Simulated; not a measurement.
**AlH+ (doublet): correlated methods under varied settings at distance Al1–H2 = 3.063 Å**

What do other methods and options give for AlH+ (doublet) at this geometry, and how long do they take?

Computed with an electronic-structure code, Gaussian basis. Level: the settings change from run to run.

27 further runs of the same task are left out: 4 for a known fault of the program, 17 that didn't finish, 6 set aside as unsound or not needed.

**1. The geometry**

The geometry derives from a PBE0/def2-TZVP stationary point (not a proven minimum). One bond is set to the value named and the two fragments are kept rigid.

2 atoms, charge 1, spin multiplicity 2.

Atoms are counted from 1 here; the program's logs count them from 0.

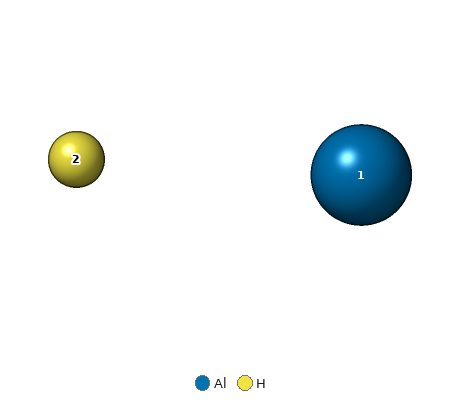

The geometry (aluminium blue, hydrogen yellow); atoms are numbered from 1 in the order of the file.

**2. CASSCF(1,9)/cc-pVDZ**

The input, in.yaml:

```yaml
crystal:
  periodic: [false, false, false]
  atoms:
    - {symbol: Al, position_ang: [0.000000, 0.000000, 0.000000]}
    - {symbol: H, position_ang: [0.000000, 0.000000, 3.063000]}
basis:
  gaussian: {orbitals: cc-pVDZ}
total_charge: 1
magnetization: {spin_polarized: false, initial_magnetization: 1}
correlation: {active_space: {window: {electrons: 1, orbitals: 9}, states: [{multiplicity: 2, weights: [0.5, 1, 0.5]}], root: 2}}
```

On the command line:

```console
$ dft run in.yaml --threads 1 --pin off --events-out ev --progress --plain --max-ram 2393MiB
```

Log:

```text
Functional definition: HF
  name "HF"
  cite "Fock, Z. Phys. 61, 126 (1930) doi:10.1007/BF01340294"
  parent pbe
  exchange = exact_x
  correlation = 0
391 factors; integrals over basis functions are off by at most 1.5e-7 eV
mean field evaluation 1: about -6589.2219 eV, gradient 4.5e0 eV
mean field evaluation 2: about -6589.2222 eV, gradient 4.5e0 eV
mean field evaluation 4: about -6589.7153 eV, gradient 4.7e-1 eV
mean field evaluation 8: about -6589.7192 eV, gradient 4.2e-4 eV
mean field -6589.71916501 eV, -242.1677126420 hartree, gradient 1.1e-6 eV, S^2 0.750000; 0 other end points of the search recorded, 0 dependent functions left out
reference -6589.71916501 eV, -242.1677126420 hartree; 7, 6 occupied and 16, 17 virtual orbitals, 391 factors
state -6588.03781029 eV, -242.1059239958 hartree
state -6583.13153249 eV, -241.9256216122 hartree
state -6583.13079657 eV, -241.9255945676 hartree
Total energy: -6583.13079657 eV, -241.9255945676 hartree
```

Wall time 0.51 s (1 thread of Arm Neoverse V2, shared host).

From the report: 9 determinants; active occupations (of the averaged states) 0.50, 0.25, 0.25, 0.00, 0.00, 0.00, 0.00, 0.00, 0.00.

**3. CCSD/cc-pVTZ-DK**

The input, in.yaml:

```yaml
crystal:
  periodic: [false, false, false]
  atoms:
    - {symbol: Al, position_ang: [0.000000, 0.000000, 0.000000]}
    - {symbol: H, position_ang: [0.000000, 0.000000, 3.063000]}
basis:
  gaussian: {orbitals: cc-pVTZ-DK}
total_charge: 1
magnetization: {spin_polarized: true, initial_magnetization: 1}
hamiltonian: {xc: {name: PBE0}}
correlation: {method: ccsd, electrons: valence, diis_vectors: 12}
```

The command is unchanged.

Log:

```text
Functional definition: PBE0
  name "PBE0"
  cite "Adamo & Barone, J. Chem. Phys. 110, 6158 (1999) doi:10.1063/1.478522"
  cite "Perdew, Burke & Ernzerhof, Phys. Rev. Lett. 77, 3865 (1996) doi:10.1103/PhysRevLett.77.3865"
  parent pbe
  parameter a = 0.25
  parameter kappa = 0.804
  parameter beta = 0.06672455060314922
  exchange = (1 - a)*pbe_x(kappa = kappa, mu = beta*pi^2/3) + a*exact_x
  correlation = pbe_c(beta = beta)
285 factors; integrals over basis functions are off by at most 1.2e-3 eV
mean field evaluation 1: about -6611.3925 eV, gradient 3.1e0 eV
mean field evaluation 2: about -6611.3911 eV, gradient 3.1e0 eV
mean field evaluation 4: about -6611.6480 eV, gradient 2.9e-1 eV
mean field evaluation 8: about -6611.6498 eV, gradient 1.6e-2 eV
mean field evaluation 16: about -6611.6499 eV, gradient 4.2e-6 eV
mean field -6611.64985897 eV, -242.9736507798 hartree, gradient 4.4e-7 eV, S^2 0.751340; 0 other end points of the search recorded, 0 dependent functions left out
5 core orbitals not correlated: weight in the atoms' cores, before any rotation towards them, 1.000 or more for the frozen orbitals, at most 0.000 for the correlated occupied ones
reference -6601.65443315 eV, -242.6063256561 hartree; 2, 1 occupied and 41, 42 virtual orbitals, 285 factors
second order -0.78775272 eV of doubles, -0.04036685 eV of singles
cycle   1  -1.01836269 eV  change   -1.9e-1 eV  update   5.3e-2
cycle   2  -1.14999033 eV  change   -1.3e-1 eV  update   2.5e-2
cycle   3  -1.15609653 eV  change   -6.1e-3 eV  update   3.7e-3
cycle   4  -1.15698608 eV  change   -8.9e-4 eV  update   1.3e-3
cycle   5  -1.15672342 eV  change    2.6e-4 eV  update   7.4e-4
cycle   6  -1.15678459 eV  change   -6.1e-5 eV  update   4.1e-4
cycle   7  -1.15696869 eV  change   -1.8e-4 eV  update   2.5e-4
cycle   8  -1.15688423 eV  change    8.4e-5 eV  update   1.1e-4
cycle   9  -1.15688824 eV  change   -4.0e-6 eV  update   2.8e-5
cycle  10  -1.15690141 eV  change   -1.3e-5 eV  update   9.7e-6
cycle  11  -1.15689587 eV  change    5.5e-6 eV  update   2.3e-6
cycle  12  -1.15689625 eV  change   -3.8e-7 eV  update   6.3e-7
Total energy: -6602.81132939 eV, -242.6488408090 hartree
Relativity: scalar
```

Run time: 0.75 s. Hardware: 1 thread of Arm Neoverse V2, shared host.

From the report: ⟨S²⟩ of the determinant 0.751 (pure doublet: 0.75); correlation -1.1569 eV; T1 0.027; largest double amplitude 0.10. The orbitals are Kohn-Sham ones, so correlation energy and T1 don't compare with those on Hartree-Fock orbitals.

**4. CISD/6-31G***

The input, in.yaml:

```yaml
crystal:
  periodic: [false, false, false]
  atoms:
    - {symbol: Al, position_ang: [0.000000, 0.000000, 0.000000]}
    - {symbol: H, position_ang: [0.000000, 0.000000, 3.063000]}
basis:
  gaussian: {orbitals: "6-31G*"}
total_charge: 1
magnetization: {spin_polarized: false, initial_magnetization: 1}
correlation: {active_space: {ras: {orbitals: [6, 1, 14], electrons: 13, max_holes: 2, max_particles: 2}, fixed_orbitals: true}}
output: {forces: true}
```

The command is unchanged.

Log:

```text
Functional definition: HF
  name "HF"
  cite "Fock, Z. Phys. 61, 126 (1930) doi:10.1007/BF01340294"
  parent pbe
  exchange = exact_x
  correlation = 0
198 factors; integrals over basis functions are off by at most 2.4e-4 eV
mean field evaluation 1: about -6588.8255 eV, gradient 4.5e0 eV
mean field evaluation 2: about -6588.8257 eV, gradient 4.5e0 eV
mean field evaluation 4: about -6589.2672 eV, gradient 4.7e-1 eV
mean field evaluation 8: about -6589.2705 eV, gradient 3.1e-4 eV
mean field -6589.27051250 eV, -242.1512249664 hartree, gradient 1.0e-6 eV, S^2 0.750000; 0 other end points of the search recorded, 0 dependent functions left out
reference -6589.27051250 eV, -242.1512249664 hartree; 7, 6 occupied and 14, 15 virtual orbitals, 198 factors
state -6590.57279342 eV, -242.1990829075 hartree
the calculation of the forces begins
Total energy: -6590.57279342 eV, -242.1990829075 hartree
Atom 0 at     0.000000     0.000000     0.000000 Å, force    -0.000000    -0.000000    -0.025627 eV/Å
Atom 1 at     0.000000     0.000000     3.063000 Å, force     0.000000     0.000000     0.025627 eV/Å
Dipole moment:    -0.000000    -0.000000    -0.158388 e Å
```

It took 0.63 s on 1 thread of Arm Neoverse V2, shared host.

From the report: 5,403 determinants.

**5. CASSCF(5,3)/6-31++G****

The input, in.yaml:

```yaml
crystal:
  periodic: [false, false, false]
  atoms:
    - {symbol: Al, position_ang: [0.000000, 0.000000, 0.000000]}
    - {symbol: H, position_ang: [0.000000, 0.000000, 3.063000]}
basis:
  gaussian: {orbitals: "6-31++G**"}
total_charge: 1
magnetization: {spin_polarized: false, initial_magnetization: 1}
correlation: {active_space: {window: {electrons: 5, orbitals: 3}}}
```

Same command.

Log:

```text
Functional definition: HF
  name "HF"
  cite "Fock, Z. Phys. 61, 126 (1930) doi:10.1007/BF01340294"
  parent pbe
  exchange = exact_x
  correlation = 0
236 factors; integrals over basis functions are off by at most 5.1e-4 eV
mean field evaluation 1: about -6588.7374 eV, gradient 4.6e0 eV
mean field evaluation 2: about -6588.7378 eV, gradient 4.6e0 eV
mean field evaluation 4: about -6589.2809 eV, gradient 4.8e-1 eV
mean field evaluation 8: about -6589.2839 eV, gradient 5.3e-4 eV
mean field -6589.28390034 eV, -242.1517169605 hartree, gradient 1.6e-6 eV, S^2 0.750000; 0 other end points of the search recorded, 0 dependent functions left out
reference -6589.28390034 eV, -242.1517169605 hartree; 7, 6 occupied and 22, 23 virtual orbitals, 236 factors
state -6589.28390034 eV, -242.1517169605 hartree
Total energy: -6589.28390034 eV, -242.1517169605 hartree
```

Wall time 0.27 s (1 thread of Arm Neoverse V2, shared host).

From the report: 3 determinants; active occupations 2.00, 2.00, 1.00. With so small a space the active step adds no correlation: the energy is the mean field's.

**6. NEVPT4(SD)(3,6)/def2-SVP**

The input, in.yaml:

```yaml
crystal:
  periodic: [false, false, false]
  atoms:
    - {symbol: Al, position_ang: [0.000000, 0.000000, 0.000000]}
    - {symbol: H, position_ang: [0.000000, 0.000000, 3.063000]}
basis:
  gaussian: {orbitals: def2-SVP}
total_charge: 1
magnetization: {spin_polarized: false, initial_magnetization: 1}
correlation: {method: fic_nevpt4_sd, electrons: outside_noble_gas, active_space: {window: {electrons: 3, orbitals: 6}}}
```

Same command.

Log:

```text
Functional definition: HF
  name "HF"
  cite "Fock, Z. Phys. 61, 126 (1930) doi:10.1007/BF01340294"
  parent pbe
  exchange = exact_x
  correlation = 0
209 factors; integrals over basis functions are off by at most 4.3e-4 eV
mean field evaluation 1: about -6586.9318 eV, gradient 4.6e0 eV
mean field evaluation 2: about -6586.9320 eV, gradient 4.6e0 eV
mean field evaluation 4: about -6587.4439 eV, gradient 4.8e-1 eV
mean field evaluation 8: about -6587.4479 eV, gradient 4.4e-4 eV
mean field -6587.44791162 eV, -242.0842456196 hartree, gradient 1.1e-6 eV, S^2 0.750000; 0 other end points of the search recorded, 0 dependent functions left out
reference -6587.44791162 eV, -242.0842456196 hartree; 7, 6 occupied and 16, 17 virtual orbitals, 209 factors
state -6588.45137279 eV, -242.1211221374 hartree
state -6588.45137279 eV, -242.1211221374 hartree; corrected -6588.49666659 eV, -242.1227866538 hartree
Total energy: -6588.49666659 eV, -242.1227866538 hartree
```

Wall time 0.57 s (1 thread of Arm Neoverse V2, shared host).

From the report: 32 determinants; active occupations 1.88, 1.00, 0.04, 0.04, 0.04, 0.00.

**7. HF/x2c-TZVPPall**

The input, in.yaml:

```yaml
crystal:
  periodic: [false, false, false]
  atoms:
    - {symbol: Al, position_ang: [0.000000, 0.000000, 0.000000]}
    - {symbol: H, position_ang: [0.000000, 0.000000, 3.063000]}
basis:
  gaussian: {orbitals: x2c-TZVPPall, fitting: {mean_field: def2-universal-jkfit}}
total_charge: 1
magnetization: {spin_polarized: true, initial_magnetization: 1}
hamiltonian: {xc: hf}
output: {forces: true, orbitals: {seedname: orbitals}}
```

Same command.

Log:

```text
Functional definition: HF
  name "HF"
  cite "Fock, Z. Phys. 61, 126 (1930) doi:10.1007/BF01340294"
  parent pbe
  exchange = exact_x
  correlation = 0
146 factors; integrals over basis functions are off by at most 1.5e0 eV
mean field evaluation 1: about -6601.1578 eV, gradient 4.5e0 eV
mean field evaluation 2: about -6601.5510 eV, gradient 2.0e0 eV
mean field evaluation 4: about -6601.6366 eV, gradient 8.1e-2 eV
mean field evaluation 8: about -6593.0159 eV, gradient 1.2e1 eV
mean field evaluation 16: about -6601.3524 eV, gradient 1.8e0 eV
mean field -6601.63672239 eV, -242.6056747977 hartree, gradient 1.6e-5 eV, S^2 0.753877; 0 other end points of the search recorded, 0 dependent functions left out
the calculation of the forces begins
reference -6601.63672239 eV, -242.6056747977 hartree; 7, 6 occupied and 49, 50 virtual orbitals, 146 factors
Total energy: -6601.63672239 eV, -242.6056747977 hartree
Relativity: scalar
Atom 0 at     0.000000     0.000000     0.000000 Å, force     0.000000    -0.000000     0.012053 eV/Å
Atom 1 at     0.000000     0.000000     3.063000 Å, force    -0.000000     0.000000    -0.012053 eV/Å
Dipole moment:     0.000000    -0.000000    -0.117309 e Å
```

It took 0.18 s on 1 thread of Arm Neoverse V2, shared host.

From the report: ⟨S²⟩ of the determinant 0.754 (pure doublet: 0.75).

**8. FCI/def2-SVP**

The input, in.yaml:

```yaml
crystal:
  periodic: [false, false, false]
  atoms:
    - {symbol: Al, position_ang: [0.000000, 0.000000, 0.000000]}
    - {symbol: H, position_ang: [0.000000, 0.000000, 3.063000]}
basis:
  gaussian: {orbitals: def2-SVP}
total_charge: 1
magnetization: {spin_polarized: false, initial_magnetization: 1}
correlation: {method: fci, electrons: outside_noble_gas}
scf: {lower_state_search: off}
```

Same command.

Log:

```text
Functional definition: HF
  name "HF"
  cite "Fock, Z. Phys. 61, 126 (1930) doi:10.1007/BF01340294"
  parent pbe
  exchange = exact_x
  correlation = 0
these checks for a lower state are left out or cut short: stability, starts, cluster_reference, orbital_swaps, neighbouring_geometries, increment
319 factors; integrals over basis functions are off by at most 1.8e-7 eV
mean field evaluation 1: about -6586.9317 eV, gradient 4.6e0 eV
mean field evaluation 2: about -6586.9321 eV, gradient 4.6e0 eV
mean field evaluation 4: about -6587.4440 eV, gradient 4.8e-1 eV
mean field evaluation 8: about -6587.4479 eV, gradient 4.4e-4 eV
mean field -6587.44791791 eV, -242.0842458506 hartree, gradient 1.1e-6 eV, S^2 0.750000; 0 other end points of the search recorded, 0 dependent functions left out
5 core orbitals not correlated: weight in the atoms' cores, before any rotation towards them, 1.000 or more for the frozen orbitals, at most 0.000 for the correlated occupied ones
reference -6587.44791791 eV, -242.0842458506 hartree; 2, 1 occupied and 16, 17 virtual orbitals, 319 factors
state -6588.50130097 eV, -242.1229569642 hartree
Total energy: -6588.50130097 eV, -242.1229569642 hartree
Checks for a lower state left out: stability, starts, cluster_reference, orbital_swaps, neighbouring_geometries, increment
```

It took 0.27 s on 1 thread of Arm Neoverse V2, shared host.

From the report: 777 determinants, symmetry A1.

**9. CASSCF(1,3)/cc-pVDZ**

The input, in.yaml:

```yaml
crystal:
  periodic: [false, false, false]
  atoms:
    - {symbol: Al, position_ang: [0.000000, 0.000000, 0.000000]}
    - {symbol: H, position_ang: [0.000000, 0.000000, 3.063000]}
basis:
  gaussian: {orbitals: cc-pVDZ}
total_charge: 1
magnetization: {spin_polarized: false, initial_magnetization: 1}
correlation: {active_space: {window: {electrons: 1, orbitals: 3}}}
output: {forces: true}
```

Launched as before.

Log:

```text
Functional definition: HF
  name "HF"
  cite "Fock, Z. Phys. 61, 126 (1930) doi:10.1007/BF01340294"
  parent pbe
  exchange = exact_x
  correlation = 0
224 factors; integrals over basis functions are off by at most 7.2e-4 eV
mean field evaluation 1: about -6589.2219 eV, gradient 4.5e0 eV
mean field evaluation 2: about -6589.2222 eV, gradient 4.5e0 eV
mean field evaluation 4: about -6589.7153 eV, gradient 4.7e-1 eV
mean field evaluation 8: about -6589.7192 eV, gradient 4.2e-4 eV
mean field -6589.71915968 eV, -242.1677124462 hartree, gradient 1.1e-6 eV, S^2 0.750000; 0 other end points of the search recorded, 0 dependent functions left out
reference -6589.71915968 eV, -242.1677124462 hartree; 7, 6 occupied and 16, 17 virtual orbitals, 224 factors
state -6589.71915968 eV, -242.1677124462 hartree
the calculation of the forces begins
Total energy: -6589.71915968 eV, -242.1677124462 hartree
Atom 0 at     0.000000     0.000000     0.000000 Å, force    -0.000000    -0.000000    -0.033229 eV/Å
Atom 1 at     0.000000     0.000000     3.063000 Å, force     0.000000     0.000000     0.033229 eV/Å
Dipole moment:    -0.000000     0.000000    -0.145512 e Å
```

Wall time 0.18 s (1 thread of Arm Neoverse V2, shared host).

From the report: 3 determinants; active occupations 1.00, 0.00, 0.00. With so small a space the active step adds no correlation: the energy is the mean field's.

**10. CCSDT(Q)/B on UHF/pcseg-2**

The input, in.yaml:

```yaml
crystal:
  periodic: [false, false, false]
  atoms:
    - {symbol: Al, position_ang: [0.000000, 0.000000, 0.000000]}
    - {symbol: H, position_ang: [0.000000, 0.000000, 3.063000]}
basis:
  gaussian: {orbitals: pcseg-2}
total_charge: 1
magnetization: {spin_polarized: true, initial_magnetization: 1}
correlation: {method: ccsdt_q_b, electrons: outside_noble_gas}
accuracy: high
scf: {lower_state_search: off}
```

Launched as before.

Log:

```text
Functional definition: HF
  name "HF"
  cite "Fock, Z. Phys. 61, 126 (1930) doi:10.1007/BF01340294"
  parent pbe
  exchange = exact_x
  correlation = 0
these checks for a lower state are left out or cut short: stability, starts, cluster_reference, orbital_swaps, neighbouring_geometries, increment
553 factors; integrals over basis functions are off by at most 3.6e-9 eV
mean field evaluation 1: about -6589.1578 eV, gradient 4.5e0 eV
mean field evaluation 2: about -6589.1583 eV, gradient 4.5e0 eV
mean field evaluation 4: about -6589.6561 eV, gradient 3.7e-1 eV
mean field evaluation 8: about -6589.6584 eV, gradient 2.5e-4 eV
mean field evaluation 16: about -6589.6584 eV, gradient 2.1e-8 eV
mean field -6589.65841587 eV, -242.1654801522 hartree, gradient 2.1e-8 eV, S^2 0.754245; 0 other end points of the search recorded, 0 dependent functions left out
5 core orbitals not correlated: weight in the atoms' cores, before any rotation towards them, 1.000 or more for the frozen orbitals, at most 0.000 for the correlated occupied ones
reference -6589.65841587 eV, -242.1654801522 hartree; 2, 1 occupied and 41, 42 virtual orbitals, 553 factors
second order -0.74880506 eV of doubles, -0.00000000 eV of singles
cycle   1  -0.93155116 eV  change   -1.8e-1 eV  update   5.4e-2
cycle   2  -1.07101996 eV  change   -1.4e-1 eV  update   2.6e-2
cycle   3  -1.07590796 eV  change   -4.9e-3 eV  update   4.1e-3
cycle   4  -1.07788877 eV  change   -2.0e-3 eV  update   1.8e-3
cycle   5  -1.07715104 eV  change    7.4e-4 eV  update   8.8e-4
cycle   6  -1.07704233 eV  change    1.1e-4 eV  update   5.4e-4
cycle   7  -1.07750179 eV  change   -4.6e-4 eV  update   3.7e-4
cycle   8  -1.07737199 eV  change    1.3e-4 eV  update   1.3e-4
cycle   9  -1.07732433 eV  change    4.8e-5 eV  update   2.7e-5
cycle  10  -1.07734205 eV  change   -1.8e-5 eV  update   9.5e-6
cycle  11  -1.07734036 eV  change    1.7e-6 eV  update   2.5e-6
cycle  12  -1.07734015 eV  change    2.1e-7 eV  update   1.1e-6
cycle  13  -1.07733990 eV  change    2.5e-7 eV  update   3.8e-7
cycle  14  -1.07733989 eV  change    1.1e-8 eV  update   1.2e-7
cycle  15  -1.07733999 eV  change   -1.0e-7 eV  update   4.8e-8
cycle  16  -1.07733997 eV  change    2.0e-8 eV  update   2.7e-8
cycle  17  -1.07733997 eV  change    4.7e-9 eV  update   1.9e-8
cycle  18  -1.07733997 eV  change   -6.4e-9 eV  update   1.2e-8
cycle  19  -1.07733998 eV  change   -4.1e-9 eV  update   6.2e-9
cycle  20  -1.07733998 eV  change  -3.6e-10 eV  update   2.5e-9
cycle  21  -1.07733998 eV  change    1.1e-9 eV  update   1.2e-9
cycle  22  -1.07733998 eV  change   6.0e-10 eV  update  5.8e-10
cycle  23  -1.07733998 eV  change  -7.6e-12 eV  update  2.8e-10
perturbative correction 0.00000000 eV, 0.0000000000 hartree
Total energy: -6590.73575584 eV, -242.2050716661 hartree
Checks for a lower state left out: stability, starts, cluster_reference, orbital_swaps, neighbouring_geometries, increment
```

It took 4.8 s on 1 thread of Arm Neoverse V2, shared host.

From the report: ⟨S²⟩ of the determinant 0.754 (pure doublet: 0.75); correlation -1.0773 eV; T1 0.012; largest double amplitude 0.10.

**11. All runs side by side**

```
                                             level         correlated  functions  energy (eV)    time
CASSCF(1,9)/cc-pVDZ (excited root 2 of an average)                            23   -6583.1308  0.51 s
                CCSD/cc-pVTZ-DK (on PBE0 orbitals)            valence         48   -6602.8113  0.75 s
                                       CISD/6-31G*                all         21   -6590.5728  0.63 s
                             CASSCF(5,3)/6-31++G**                            29   -6589.2839  0.27 s
                          NEVPT4(SD)(3,6)/def2-SVP  outside noble gas         23   -6588.4967  0.57 s
                                   HF/x2c-TZVPPall                            56   -6601.6367  0.18 s
                                      FCI/def2-SVP  outside noble gas         23   -6588.5013  0.27 s
                               CASSCF(1,3)/cc-pVDZ                            23   -6589.7192  0.18 s
                         CCSDT(Q)/B on UHF/pcseg-2  outside noble gas         48   -6590.7358   4.8 s
```

**12. Summary of results**

| quantity | value |
| --- | --- |
| runs | 9 |
| quickest | HF/x2c-TZVPPall, 0.18 s |
| slowest | CCSDT(Q)/B on UHF/pcseg-2, 4.8 s |

In words: Total energies in different bases, with other cores or another treatment of relativity can't be set against each other. CCSDT(Q)/B on UHF/pcseg-2 took 27 times as long as HF/x2c-TZVPPall; the jobs differ in more than the method.
